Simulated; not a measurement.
# The cluster V₆H₁₀O₂₀: a spread of methods and bases

Aim: run the cluster V₆H₁₀O₂₀ under a spread of inputs, and see what each costs and gives.

The runs use an electronic-structure code, Gaussian basis; the settings change from run to run.

## (1) The molecule

The geometry comes from an earlier relaxation with PBE-D4/def2-SVP; it is a stationary point, not always the lowest conformer.

36 atoms, charge 0, spin multiplicity 1.

Atoms are counted from 1 here; the program's logs count them from 0.

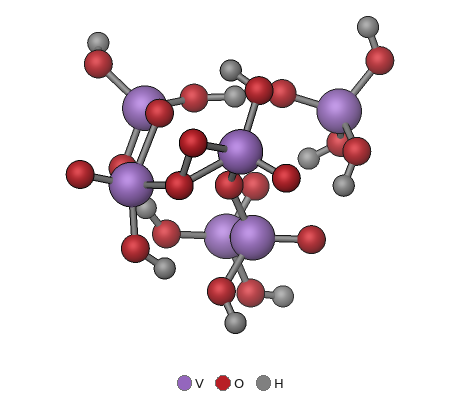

The structure; vanadium purple, oxygen red, hydrogen grey.

## (2) rPW86-PBE/6-31G

Options: charge -1, multiplicity 2, atoms shaken by 0.03 Å, a grid of angular degree 11, rVV10 dispersion.

in.yaml

```yaml
crystal:
  periodic: [false, false, false]
  atoms:
    - {symbol: V, position_ang: [-1.681481, -0.920186, 0.522546]}
    - {symbol: V, position_ang: [-0.988479, 2.782188, 0.998533]}
    - {symbol: V, position_ang: [0.961898, 2.469844, -0.933154]}
    - {symbol: V, position_ang: [-2.012423, -0.925707, -2.025591]}
    - {symbol: V, position_ang: [2.099590, -2.749425, -0.557739]}
    - {symbol: V, position_ang: [0.748631, 0.435437, 2.451529]}
    - {symbol: O, position_ang: [1.141384, -3.356546, -1.854369]}
    - {symbol: O, position_ang: [3.684526, -3.505736, -0.478515]}
    - {symbol: O, position_ang: [1.304797, -3.056356, 0.904775]}
    - {symbol: O, position_ang: [2.232264, -1.123698, -0.742830]}
    - {symbol: O, position_ang: [-3.368443, -2.054318, -2.249488]}
    - {symbol: O, position_ang: [-2.280955, 0.761189, -1.861971]}
    - {symbol: O, position_ang: [-3.256554, -0.344196, 1.147956]}
    - {symbol: O, position_ang: [1.864254, 3.856325, -1.643661]}
    - {symbol: O, position_ang: [-0.329670, 0.152385, 0.879391]}
    - {symbol: O, position_ang: [1.539853, 0.985209, -1.594811]}
    - {symbol: O, position_ang: [-0.550115, -1.504555, -2.444347]}
    - {symbol: O, position_ang: [1.074754, 2.446025, 0.750864]}
    - {symbol: O, position_ang: [2.452798, 0.270842, 1.908791]}
    - {symbol: O, position_ang: [0.357321, -0.682291, 3.419758]}
    - {symbol: O, position_ang: [-1.345776, -2.489958, 0.900160]}
    - {symbol: O, position_ang: [0.755630, 2.036929, 3.373399]}
    - {symbol: O, position_ang: [-2.613619, 2.301968, 1.099151]}
    - {symbol: O, position_ang: [-0.906670, 4.398681, 1.234844]}
    - {symbol: O, position_ang: [-0.722122, 2.633415, -0.869659]}
    - {symbol: O, position_ang: [-0.468701, 1.972535, 2.730423]}
    - {symbol: H, position_ang: [0.542853, -2.680691, -2.232163]}
    - {symbol: H, position_ang: [4.544538, -2.931000, -0.506749]}
    - {symbol: H, position_ang: [0.362337, -2.927708, 1.093591]}
    - {symbol: H, position_ang: [-3.288824, -3.000499, -2.393581]}
    - {symbol: H, position_ang: [-1.730462, 1.587888, -1.588864]}
    - {symbol: H, position_ang: [-3.940637, -0.757130, 1.609571]}
    - {symbol: H, position_ang: [2.318034, 3.755531, -2.498679]}
    - {symbol: H, position_ang: [-2.912269, 1.338765, 1.143434]}
    - {symbol: H, position_ang: [1.828791, 0.007240, -1.183494]}
    - {symbol: H, position_ang: [2.717874, 0.999535, 1.415841]}
basis:
  gaussian: {orbitals: 6-31G, final_grid: {core_spheres: 5, valence_spheres: 4, degree: 11}}
total_charge: -1
magnetization: {spin_polarized: true, initial_magnetization: 1}
hamiltonian: {xc: {name: rPW86-PBE}, dispersion: rvv10}
scf: {omitted_lower_state_checks: [starts]}
output: {forces: true}
```

Command:

```
$ dft run in.yaml --threads 2 --pin off --events-out ev --progress --plain --max-ram 32768MiB --backend cuda --devices 0, --max-vram 18GiB
```

Standard output:

```text
Functional definition: rPW86-PBE+rVV10
  name "rPW86-PBE+rVV10"
  cite "Murray, Lee & Langreth, J. Chem. Theory Comput. 5, 2754 (2009) doi:10.1021/ct900365q"
  cite "Perdew, Burke & Ernzerhof, Phys. Rev. Lett. 77, 3865 (1996) doi:10.1103/PhysRevLett.77.3865"
  cite "Vydrov & Van Voorhis, J. Chem. Phys. 133, 244103 (2010) doi:10.1063/1.3521275"
  cite "Sabatini, Gorni & de Gironcoli, Phys. Rev. B 87, 041108(R) (2013) doi:10.1103/PhysRevB.87.041108"
  parent "pbe"
  exchange = rpw86_x
  correlation = pbe_c + rvv10(6.3, 0.0093)
these checks for a lower state are left out or cut short: starts
4954 factors; their error is unknown
mean field evaluation 1: about -195236.1557 eV, gradient 2.0e2 eV
mean field evaluation 2: about -191404.7398 eV, gradient 8.7e2 eV
mean field evaluation 4: about -191053.5492 eV, gradient 7.6e2 eV
mean field evaluation 8: about -195378.5605 eV, gradient 1.7e1 eV
mean field evaluation 16: about -195380.0974 eV, gradient 2.0e-2 eV
mean field -195380.09709852 eV, -7180.0861349844 hartree, gradient 3.0e-6 eV, S^2 0.756187; 0 other end points of the search recorded, 0 dependent functions left out
the calculation of the forces begins
reference -195380.09736207 eV, -7180.0861446697 hartree; 155, 154 occupied and 219, 220 virtual orbitals, 4954 factors
Total energy: -195380.09736207 eV, -7180.0861446697 hartree
Atom 0 at    -1.681481    -0.920186     0.522546 Å, force     0.856697    -1.203816    -0.460839 eV/Å
Atom 1 at    -0.988479     2.782188     0.998533 Å, force     3.356271     1.973502     1.145924 eV/Å
Atom 2 at     0.961898     2.469844    -0.933154 Å, force     2.809180    -0.736015    -0.840076 eV/Å
Atom 3 at    -2.012423    -0.925707    -2.025591 Å, force    -0.093150    -0.403919     0.494406 eV/Å
Atom 4 at     2.099590    -2.749425    -0.557739 Å, force     0.927636     0.332640    -0.228969 eV/Å
Atom 5 at     0.748631     0.435437     2.451529 Å, force     0.538956     2.481814    -4.363238 eV/Å
Atom 6 at     1.141384    -3.356546    -1.854369 Å, force     0.612491    -1.489943    -0.303716 eV/Å
Atom 7 at     3.684526    -3.505736    -0.478515 Å, force     2.872977     0.594123    -0.173702 eV/Å
Atom 8 at     1.304797    -3.056356     0.904775 Å, force     0.282715    -0.766487     1.483997 eV/Å
Atom 9 at     2.232264    -1.123698    -0.742830 Å, force     0.280543     0.452102    -0.163272 eV/Å
Atom 10 at    -3.368443    -2.054318    -2.249488 Å, force    -0.778813     0.544017     0.092840 eV/Å
Atom 11 at    -2.280955     0.761189    -1.861971 Å, force     0.176745     1.914568     0.474127 eV/Å
Atom 12 at    -3.256554    -0.344196     1.147956 Å, force     1.550086     2.161834    -1.154747 eV/Å
Atom 13 at     1.864254     3.856325    -1.643661 Å, force    -0.302533     0.281190     0.351230 eV/Å
Atom 14 at    -0.329670     0.152385     0.879391 Å, force     0.098747     0.451977    -0.035484 eV/Å
Atom 15 at     1.539853     0.985209    -1.594811 Å, force    -0.111529     0.350408    -0.095471 eV/Å
Atom 16 at    -0.550115    -1.504555    -2.444347 Å, force     1.282618    -0.571788    -0.372427 eV/Å
Atom 17 at     1.074754     2.446025     0.750864 Å, force     0.665803     0.108135     1.036970 eV/Å
Atom 18 at     2.452798     0.270842     1.908791 Å, force    -0.854742    -3.360338     2.279059 eV/Å
Atom 19 at     0.357321    -0.682291     3.419758 Å, force    -1.085982    -3.927932     3.518775 eV/Å
Atom 20 at    -1.345776    -2.489958     0.900160 Å, force     0.175627    -0.268325    -0.076909 eV/Å
Atom 21 at     0.755630     2.036929     3.373399 Å, force     3.734046     1.438155     2.694185 eV/Å
Atom 22 at    -2.613619     2.301968     1.099151 Å, force    -2.368032    -0.990421     0.232472 eV/Å
Atom 23 at    -0.906670     4.398681     1.234844 Å, force    -0.396121    -0.492934    -0.027676 eV/Å
Atom 24 at    -0.722122     2.633415    -0.869659 Å, force    -3.078176     0.057863    -1.369564 eV/Å
Atom 25 at    -0.468701     1.972535     2.730423 Å, force    -4.330076     0.106977    -1.438688 eV/Å
Atom 26 at     0.542853    -2.680691    -2.232163 Å, force    -1.574302     1.081660    -1.136620 eV/Å
Atom 27 at     4.544538    -2.931000    -0.506749 Å, force    -1.499659    -1.135595     0.068936 eV/Å
Atom 28 at     0.362337    -2.927708     1.093591 Å, force    -1.942614     0.289561     0.657201 eV/Å
Atom 29 at    -3.288824    -3.000499    -2.393581 Å, force    -0.079691    -1.191131    -0.239063 eV/Å
Atom 30 at    -1.730462     1.587888    -1.588864 Å, force    -0.460736    -0.147721    -0.370314 eV/Å
Atom 31 at    -3.940637    -0.757130     1.609571 Å, force    -2.442749    -1.343868     1.582982 eV/Å
Atom 32 at     2.318034     3.755531    -2.498679 Å, force     0.451845     0.129313    -0.633123 eV/Å
Atom 33 at    -2.912269     1.338765     1.143434 Å, force    -0.705321    -0.253122    -0.027130 eV/Å
Atom 34 at     1.828791     0.007240    -1.183494 Å, force    -0.151793     0.341815    -0.248360 eV/Å
Atom 35 at     2.717874     0.999535     1.415841 Å, force     1.583034     3.191700    -2.353715 eV/Å
Dipole moment:     0.162405    -0.483143    -0.955153 e Å
Checks for a lower state left out: starts
```

Wall time 36 s (1 × H100 (card shared with other runs) with 2 threads of AMD EPYC 7R13, shared host); peak host memory 1.2 GiB.

Largest force 5.384 eV/Å, ⟨S²⟩ 0.756.

## (3) r2SCAN50/STO-3G

Set apart from the defaults: density fitting with def2-universal-jkfit, D4 dispersion, high accuracy.

in.yaml

```yaml
crystal:
  periodic: [false, false, false]
  atoms:
    - {symbol: V, position_ang: [-1.666312, -0.960538, 0.539030]}
    - {symbol: V, position_ang: [-0.929819, 2.817467, 0.991762]}
    - {symbol: V, position_ang: [1.011234, 2.452569, -0.920696]}
    - {symbol: V, position_ang: [-2.011970, -0.924741, -2.044745]}
    - {symbol: V, position_ang: [2.113129, -2.755139, -0.517486]}
    - {symbol: V, position_ang: [0.707858, 0.447495, 2.429558]}
    - {symbol: O, position_ang: [1.174050, -3.364004, -1.840656]}
    - {symbol: O, position_ang: [3.698637, -3.515424, -0.482771]}
    - {symbol: O, position_ang: [1.279463, -3.110110, 0.962937]}
    - {symbol: O, position_ang: [2.224696, -1.146167, -0.753537]}
    - {symbol: O, position_ang: [-3.389282, -2.011718, -2.208507]}
    - {symbol: O, position_ang: [-2.286754, 0.772410, -1.863326]}
    - {symbol: O, position_ang: [-3.225953, -0.314259, 1.122954]}
    - {symbol: O, position_ang: [1.849986, 3.826484, -1.636788]}
    - {symbol: O, position_ang: [-0.377220, 0.116605, 0.871823]}
    - {symbol: O, position_ang: [1.511984, 1.002659, -1.586273]}
    - {symbol: O, position_ang: [-0.545466, -1.468909, -2.410738]}
    - {symbol: O, position_ang: [1.113154, 2.466114, 0.754982]}
    - {symbol: O, position_ang: [2.407492, 0.229083, 1.975271]}
    - {symbol: O, position_ang: [0.367203, -0.713547, 3.427463]}
    - {symbol: O, position_ang: [-1.340019, -2.486594, 0.880877]}
    - {symbol: O, position_ang: [0.747130, 2.043828, 3.372353]}
    - {symbol: O, position_ang: [-2.593580, 2.316573, 1.121010]}
    - {symbol: O, position_ang: [-0.938915, 4.354618, 1.265282]}
    - {symbol: O, position_ang: [-0.716578, 2.641091, -0.942159]}
    - {symbol: O, position_ang: [-0.520718, 1.972427, 2.746272]}
    - {symbol: H, position_ang: [0.521750, -2.700207, -2.236283]}
    - {symbol: H, position_ang: [4.516526, -2.982454, -0.533811]}
    - {symbol: H, position_ang: [0.302636, -2.945633, 1.103712]}
    - {symbol: H, position_ang: [-3.306604, -2.964322, -2.409228]}
    - {symbol: H, position_ang: [-1.699513, 1.567973, -1.649266]}
    - {symbol: H, position_ang: [-3.938616, -0.785516, 1.593618]}
    - {symbol: H, position_ang: [2.333816, 3.742996, -2.481149]}
    - {symbol: H, position_ang: [-2.950339, 1.379848, 1.107698]}
    - {symbol: H, position_ang: [1.826677, 0.003176, -1.203249]}
    - {symbol: H, position_ang: [2.730217, 0.995836, 1.454066]}
basis:
  gaussian: {orbitals: STO-3G, fitting: {mean_field: def2-universal-jkfit}}
hamiltonian: {xc: {name: r2SCAN50}, dispersion: d4}
accuracy: high
scf: {omitted_lower_state_checks: [starts]}
```

Same command.

Standard output:

```text
Functional definition: r2SCAN50
  name "r2SCAN50"
  cite "Bursch, Neugebauer, Ehlert & Grimme, J. Chem. Phys. 156, 134105 (2022) doi:10.1063/5.0086040"
  cite "Furness, Kaplan, Ning, Perdew & Sun, J. Phys. Chem. Lett. 11, 8208 (2020) doi:10.1021/acs.jpclett.0c02405"
  cite "Furness, Kaplan, Ning, Perdew & Sun, J. Phys. Chem. Lett. 11, 9248 (2020) doi:10.1021/acs.jpclett.0c03077"
  parent r2scan
  parameter a = 0.5
  parameter k0 = 0.174
  parameter k1 = 0.065
  parameter a1 = 4.9479
  exchange = (1 - a)*r2scan_x(k0 = k0, k1 = k1, a1 = a1) + a*exact_x
  correlation = r2scan_c
these checks for a lower state are left out or cut short: starts
3304 factors; integrals over basis functions are off by at most 1.2e-2 eV
mean field evaluation 1: about -192975.6072 eV, gradient 1.8e2 eV
mean field evaluation 2: about -191446.6869 eV, gradient 7.9e2 eV
mean field evaluation 4: about -193066.3245 eV, gradient 6.5e1 eV
mean field evaluation 8: about -193074.6989 eV, gradient 3.8e0 eV
mean field evaluation 16: about -193074.7194 eV, gradient 1.1e-2 eV
mean field evaluation 32: about -193074.7194 eV, gradient 3.0e-6 eV
mean field -193074.71935050 eV, -7095.3650653857 hartree, gradient 4.1e-8 eV, S^2 0.000000; 0 other end points of the search recorded, 0 dependent functions left out
reference -193074.71935118 eV, -7095.3650654107 hartree; 154, 154 occupied and 64, 64 virtual orbitals, 3304 factors
Total energy: -193075.42154438 eV, -7095.3908705349 hartree
Checks for a lower state left out: starts
```

Wall time 29 s (1 × H100 (card shared with other runs) with 2 threads of AMD EPYC 7R13, shared host); peak host memory 1.4 GiB.

## (4) CAM-B3LYP/6-31G

Set apart from the defaults: atoms shaken by 0.08 Å, D4 dispersion, relativity set to none, the search for lower states set to off.

in.yaml

```yaml
crystal:
  periodic: [false, false, false]
  atoms:
    - {symbol: V, position_ang: [-1.669951, -1.016191, 0.494173]}
    - {symbol: V, position_ang: [-0.934661, 2.770965, 0.974937]}
    - {symbol: V, position_ang: [1.078926, 2.502567, -0.870428]}
    - {symbol: V, position_ang: [-2.014280, -0.822685, -2.196884]}
    - {symbol: V, position_ang: [2.069124, -2.571027, -0.578934]}
    - {symbol: V, position_ang: [0.662298, 0.457104, 2.448282]}
    - {symbol: O, position_ang: [1.185109, -3.351851, -1.847318]}
    - {symbol: O, position_ang: [3.675291, -3.465082, -0.466708]}
    - {symbol: O, position_ang: [1.303449, -3.254845, 1.094484]}
    - {symbol: O, position_ang: [2.390154, -1.073048, -0.821664]}
    - {symbol: O, position_ang: [-3.320692, -2.080664, -2.184068]}
    - {symbol: O, position_ang: [-2.329793, 0.740123, -1.915303]}
    - {symbol: O, position_ang: [-3.106566, -0.241479, 1.201131]}
    - {symbol: O, position_ang: [1.818224, 4.033254, -1.617565]}
    - {symbol: O, position_ang: [-0.394989, 0.069338, 0.851559]}
    - {symbol: O, position_ang: [1.595410, 0.947063, -1.525422]}
    - {symbol: O, position_ang: [-0.510400, -1.565695, -2.411433]}
    - {symbol: O, position_ang: [1.091923, 2.444759, 0.800953]}
    - {symbol: O, position_ang: [2.386995, 0.214645, 1.996165]}
    - {symbol: O, position_ang: [0.376028, -0.643729, 3.332212]}
    - {symbol: O, position_ang: [-1.351948, -2.462959, 0.837272]}
    - {symbol: O, position_ang: [0.589865, 2.118198, 3.324737]}
    - {symbol: O, position_ang: [-2.666706, 2.290535, 1.092548]}
    - {symbol: O, position_ang: [-1.007457, 4.338609, 1.231209]}
    - {symbol: O, position_ang: [-0.784936, 2.624786, -0.782884]}
    - {symbol: O, position_ang: [-0.625142, 2.132196, 2.811168]}
    - {symbol: H, position_ang: [0.395638, -2.502920, -2.254709]}
    - {symbol: H, position_ang: [4.606246, -2.985340, -0.557295]}
    - {symbol: H, position_ang: [0.256880, -2.888611, 1.145323]}
    - {symbol: H, position_ang: [-3.331683, -2.948250, -2.305733]}
    - {symbol: H, position_ang: [-1.677197, 1.572982, -1.744634]}
    - {symbol: H, position_ang: [-4.173469, -0.637776, 1.552864]}
    - {symbol: H, position_ang: [2.260688, 3.733492, -2.410275]}
    - {symbol: H, position_ang: [-2.918587, 1.332164, 1.199048]}
    - {symbol: H, position_ang: [1.921240, 0.026912, -1.258674]}
    - {symbol: H, position_ang: [2.669290, 1.019068, 1.324357]}
basis:
  gaussian: {orbitals: 6-31G}
hamiltonian: {xc: {name: CAM-B3LYP}, dispersion: d4, pseudopotentials: {relativity: none}}
scf: {lower_state_search: off}
```

The command is unchanged.

Standard output:

```text
Functional definition: CAM-B3LYP
  name "CAM-B3LYP"
  cite "Yanai, Tew & Handy, Chem. Phys. Lett. 393, 51 (2004) doi:10.1016/j.cplett.2004.06.011"
  cite "Iikura, Tsuneda, Yanai & Hirao, J. Chem. Phys. 115, 3540 (2001) doi:10.1063/1.1383587"
  cite "Becke, Phys. Rev. A 38, 3098 (1988) doi:10.1103/PhysRevA.38.3098"
  cite "Lee, Yang & Parr, Phys. Rev. B 37, 785 (1988) doi:10.1103/PhysRevB.37.785"
  cite "Vosko, Wilk & Nusair, Can. J. Phys. 58, 1200 (1980) doi:10.1139/p80-159"
  parameter alpha = 0.19
  parameter beta = 0.46
  parameter omega = 0.33/bohr
  parameter ac = 0.81
  # Exact exchange under (alpha + beta erf(omega r))/r, Becke's under what is left of 1/r.
  exchange = (1 - alpha - beta)*b88_x + beta*b88_x_sr(omega) + alpha*exact_x + beta*exact_x_lr(omega)
  correlation = (1 - ac)*vwn5_c + ac*lyp_c
these checks for a lower state are left out or cut short: stability, starts, cluster_reference, orbital_swaps, neighbouring_geometries, increment
4222 factors; integrals over basis functions are off by at most 4.0e-4 eV
1321 factors; integrals over basis functions are off by at most 1.2e-5 eV
mean field evaluation 1: about -195066.2484 eV, gradient 2.7e2 eV
mean field evaluation 2: about -191442.8418 eV, gradient 1.3e3 eV
mean field evaluation 4: about -192571.3502 eV, gradient 8.7e2 eV
mean field evaluation 8: about -195213.0827 eV, gradient 2.7e0 eV
mean field evaluation 16: about -195213.6460 eV, gradient 3.0e-6 eV
mean field -195213.64595660 eV, -7173.9691683434 hartree, gradient 3.0e-6 eV, S^2 0.000000; 0 other end points of the search recorded, 0 dependent functions left out
reference -195213.64622673 eV, -7173.9691782704 hartree; 154, 154 occupied and 220, 220 virtual orbitals, 4222 factors
Total energy: -195215.28742533 eV, -7174.0294912066 hartree
Checks for a lower state left out: stability, starts, cluster_reference, orbital_swaps, neighbouring_geometries, increment
```

Wall time 25 s (1 × H100 (card shared with other runs) with 2 threads of AMD EPYC 7R13, shared host); peak host memory 1.1 GiB.

(Part 1 of 2 ends here.)
